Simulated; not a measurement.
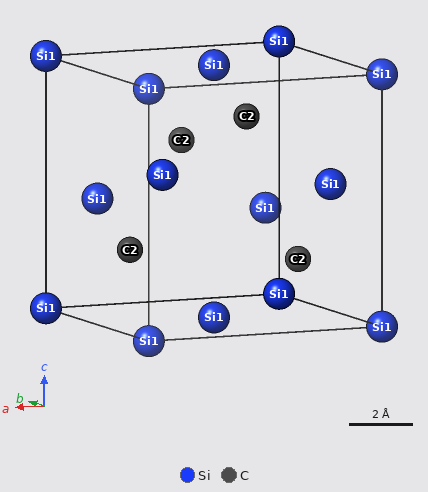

The input geometry (ball-and-stick view of the cell 4 times as large as that of the calculation, set on its symmetry axes, seen at an oblique angle; atoms are numbered from 1 in the order of the input).

Single-point calculation of SiC

The run: single-point calculation of SiC (F-43m, 2 atoms in the cell). Method and program: DFT, PBE, plane waves, PAW, no spin polarisation.

The structure derives from an entry of the Crystallography Open Database. Some settings of this run were made unusual or wrong on purpose. Figures and captions count atoms from 1; the log counts them from 0 in places.

Input file:
```yaml
crystal:
  lattice:
    - [0.0, 4.05301103, 4.05301103]
    - [4.05301103, 0.0, 4.05301103]
    - [4.05301103, 4.05301103, 0.0]
  atoms:
    - { symbol: Si, position: [0.0, 0.0, 0.0] }
    - { symbol: C, position: [0.75, 0.75, 0.75] }
basis:
  ecutwfc: 420
kpoints:
  mp_grid: { grid: [12, 12, 12] }
hamiltonian:
  xc: pbe
scf:
  occupations: { method: fixed }
  max_iter: 60
output:
  forces: true
  eigenvalues: true
  stress: true
```

Run on 1 thread of Intel Xeon (Sapphire Rapids), 64 GiB of memory available, shared host.

Run as:
```bash
dft run input.yaml --threads 1 --pin off --max-ram 3072MiB --backend cpu --events-out ev --progress --plain --runs-dir out
```

The program's output:
```
Engine: dft, x86_64-unknown-linux-gnu
Pseudopotentials: kind: paw
Pseudopotential: Si, paw, valence charge 4, recommended cutoff 420 eV (normal), Si.paw
Pseudopotential: C, paw, valence charge 4, recommended cutoff 420 eV (normal), C.paw
Functional definition: PBE
  parameter kappa = 0.804
  parameter beta = 0.06672455060314922
  exchange = pbe_x(kappa = kappa, mu = beta*pi^2/3)
  correlation = pbe_c(beta = beta)
Crystal: 2 atoms, lattice volume = 133.157 Å³
Basis set: ecut = 420 eV, 2637 PW (Γ), exchange–correlation on 80×80×80 points (8 copies of the dense FFT grid, shifted against one another)
Bands: 8, of which v1, the nominal top of the filled ones, is band 4 counted from 1 (3 counted from 0)
Symmetry: 24 space group operations
Space group: F-43m (ITA 216), of the structure as read, at distance tolerance 5.1e-5 Å
k-points: 72 of 1728 (time reversal used)
Non-local potential: Si, projectors of the file, l = 0: 2, l = 1: 2, l = 2: 2
Non-local potential: C, projectors of the file, l = 0: 2, l = 1: 2, l = 2: 1
PAW form: soft (Blöchl's): semilocal exchange-correlation on the pseudo side does not see the compensation charge
PAW one-centre angular grid: Si, 110 points (default); XC on 64 Gauss nodes
PAW one-centre angular grid: C, 110 points (default); XC on 64 Gauss nodes
Initial density: superposition of atomic densities (neutral atoms: chi_scale 0, normalization atom), corrected by the library's trained network
Initial wavefunctions: pseudopotential atomic-orbital guess
Functional: x = pbe(κ = 0.804, μ = 0.2195149727645171), c = pbe(β = 0.06672455060314922)
SCF iter   1: F=—  HF=-875.737272 eV  |F-HF|=—  |Δ(HF+E_count)|=         —  Δρ=5.20e-3  dr2=9.18e-2  ethr=1.77e-3  ⟨swp⟩=5.1  Hψ=3633  notcnv=0  defer=99
preconditioner: auto → none  [insulator: Δε(μ)=0.000 eV  Ē_g=4.782 eV  n_scr=14 (ndim 8)  ℏωp=9.1 eV  f_vac=0.189  ε∞_Penn≈4.6]
SCF iter   2: F=—  HF=-875.866556 eV  |F-HF|=—  |Δ(HF+E_count)|=   1.29e-1  Δρ=2.12e-2  dr2=1.67e0  ethr=1.15e-3  ⟨swp⟩=3.0  Hψ=1613  notcnv=0  defer=122  recentre
SCF iter   3: F=—  HF=-875.732328 eV  |F-HF|=—  |Δ(HF+E_count)|=   1.34e-1  Δρ=1.61e-3  dr2=7.45e-3  ethr=1.15e-3  ⟨swp⟩=2.8  Hψ=994  notcnv=0  defer=126
SCF iter   4: F=—  HF=-875.736531 eV  |F-HF|=—  |Δ(HF+E_count)|=   4.20e-3  Δρ=1.19e-3  dr2=5.83e-3  ethr=9.32e-5  ⟨swp⟩=3.0  Hψ=1509  notcnv=0  defer=142
SCF iter   5: F=—  HF=-875.736287 eV  |F-HF|=—  |Δ(HF+E_count)|=   2.44e-4  Δρ=5.87e-4  dr2=1.51e-3  ethr=7.29e-5  ⟨swp⟩=1.0  Hψ=576  notcnv=0
SCF iter   6: F=—  HF=-875.736193 eV  |F-HF|=—  |Δ(HF+E_count)|=   9.47e-5  Δρ=1.79e-4  dr2=1.44e-4  ethr=1.89e-5  ⟨swp⟩=1.0  Hψ=576  notcnv=0
SCF iter   7: F=—  HF=-875.736182 eV  |F-HF|=—  |Δ(HF+E_count)|=   1.08e-5  Δρ=2.31e-5  dr2=2.46e-6  ethr=1.80e-6  ⟨swp⟩=1.0  Hψ=576  notcnv=0
SCF iter   8: F=—  HF=-875.736184 eV  |F-HF|=—  |Δ(HF+E_count)|=   2.34e-6  Δρ=1.48e-6  dr2=6.79e-9  ethr=1.25e-9  ⟨swp⟩=4.8  Hψ=3193  notcnv=0
SCF iter   9: F=-875.736184 eV  HF=-875.736184 eV  |F-HF|=2.26e-10  |Δ(HF+E_count)|=  2.26e-10  Δρ=4.22e-7  dr2=4.28e-10  ethr=8.48e-11  ⟨swp⟩=1.4  Hψ=1770  notcnv=0
WARN: a fill by count may have filled part of one level: at k-index 0 the highest filled band, -2.409326 eV, and the lowest empty band, -2.409326 eV, stand 1.332e-15 eV apart, within the solve's uncertainty, 3.162e-4 eV. If they are one level, whatever splits it, however little, can move the result. A smearing (`scf.occupations.method` with a `width`) well over the split that the run's distortions make, where the deck can take one, can fill the level evenly. On an open shell (a free atom, a radical) an even fill, a smearing's or one that the run's symmetry operations hold, can lie tenths of an eV above a state that splits the level, and an energy difference taken against it is then off by as much. To look for that state on an open shell, re-run with `crystal.symmetry.detect: false`, without `crystal.symmetry.time_reversal: true` (on a non-collinear deck from a starting moment too), where the deck allows it, and compare the energies; that run can end on one of several states, or fail to converge. If the gap is true, a tighter SCF threshold (`scf.convergence.dr2_threshold`, or `saddle.dr2_threshold`, `phonons.dr2_threshold` by `fd` or `hamiltonian.hubbard.lr.dr2_threshold` where that key governs the SCF) lowers that uncertainty; where it stays it is the eigensolver's: a larger `scf.n_extra_bands` or, on support functions, `scf.eigensolver.kind: davidson` lowers it. See `scf.occupations.method`, Limitations, in the input reference
SCF 1 converged in 9 iterations: F = -875.736184 eV  dr2 = 4.28e-10
  greatest PAW one-centre occupation: 0.757 electrons in one spin orbital (limit 2), on the Si atom at site 0 (counted from 0), in its partial waves of l = 0
SCF converged after 9 iterations
Free energy (F): -875.736184 eV
Harris-Foulkes:  -875.736184 eV  (|F-HF|=2.26e-10)
Internal energy: -875.736184 eV  (E = F + TS)
E sigma→0 (E₀):  -875.736184 eV
Fermi energy:    -2.409326 eV
--- Per-component energies (eV) ---
  E_band       = -49.815365
  E_kinetic    = 100.869226
  E_local      = -246.084037  (includes V_loc(G=0)·N_el)
  E_nonlocal   = 54.209285
  E_hartree    = 67.948643
  E_xc         = -91.289740
  E_vxc        = -89.794708  (∫ρ·V_xc dr)
  E_paw        = -608.282695  (= ΣΔE_a)
  E_vpaw       = -4.912232  (= ΣTr[D̂ρ^β])
  E_aug_tail   = 0.000010  (compensation charges beyond the density's cutoff)
  E_ewald      = -153.106876
  E_smearing   = -0.000000  (= −TS)
  E_closure    = -0.000000  (closes the sum)
  Σ components = -875.736184   (vs F -875.736184, Δ=0.00e0)
--- Forces (eV/Å), atoms counted from 1 ---
  atom   1  Si     0.00000000    -0.00000000    -0.00000000
  atom   2  C     -0.00000000     0.00000000     0.00000000
  max |Σ_I F_I| component: 1.85e-17 eV/Å
--- Stress (GPa, compression-positive) ---
       -5.204792       0.000000       0.000000
        0.000000      -5.204792       0.000000
        0.000000       0.000000      -5.204792
  P = ⅓ Tr σ = -5.2048 GPa (-52.048 kbar)
--- Band table (eV; the first three rows and the last of 72) ---
  k-point 0: bands = ["-10.6714", "-8.5404", "-2.4093", "-2.4093", "-2.4093", "-1.2740", "-1.2740", "-1.2740"]
  k-point 1: bands = ["-10.6627", "-8.5533", "-2.4310", "-2.4290", "-2.4290", "-1.2746", "-1.2507", "-1.2507"]
  k-point 2: bands = ["-10.6383", "-8.5889", "-2.4965", "-2.4786", "-2.4786", "-1.2585", "-1.1912", "-1.1912"]
  k-point 71: bands = ["-10.4766", "-8.8113", "-2.9959", "-2.9803", "-1.9362", "-1.7028", "-0.8206", "-0.6742"]
```

What the run reported:

| quantity | value |
| --- | --- |
| outcome | converged |
| space group (tolerance 0.01 Å) | F-43m (216) |
| electrons treated | 8 |
| free energy | −875.7362 eV |
| Fermi energy | −2.409 eV |
| gap on the k-point mesh | none (metallic) |
| pressure | −5.20 GPa |
| largest force (length of the vector) | under 0.001 eV/Å |
| wall time | 5.8 s |
| peak memory | 0.48 GiB |

What went wrong:

This input holds a deliberate fault: a lattice typed in bohr (`crystal.lattice`). Numbers in bohr are read as ångström, so the cell is 1.89 times too large and the atoms hardly bond. The program still converged, but the numbers can't be taken as results for the intended system. Notes on the run: filled and empty bands overlap.
